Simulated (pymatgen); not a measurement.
# Which form of Hg₂AsF₆?

Hg₂AsF₆ is shown here in two structures: tetragonal I4₁/amd with a = 6.827 Å and c = 14.032 Å, and monoclinic P2₁/c with a = 5.369 Å, b = 11.351 Å, c = 9.965 Å and β = 90.8°; both cells were computed by DFT. Both are simulations from the crystal structure: Cu Kα radiation (1.5418 Å), from 2° to 30°, kinematic theory, B factors of 0.7 to 1.1 Å². Lines under 1 % of the strongest are left out.

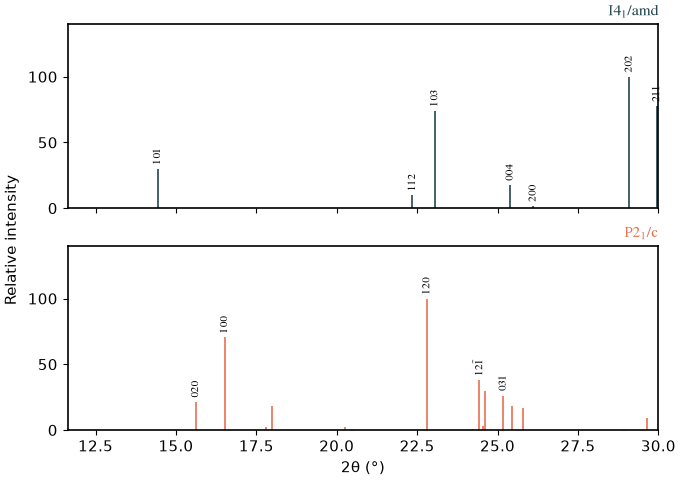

A line at 14.43° (30 %) points to I4₁/amd: P2₁/c has none within 0.6° of it. A line at 16.51° (70 %) points to P2₁/c: I4₁/amd has none within 0.6° of it. The I4₁/amd form takes 18.2 Å³ an atom, the P2₁/c form 16.9 Å³. The simulation doesn't tell which of the two is stable.

What the underlying runs cost (pymatgen, X-ray powder pattern, Hg2AsF6): 2 runs, 1.5 to 1.6 s each, on 1 thread of Arm Neoverse V1, shared host.
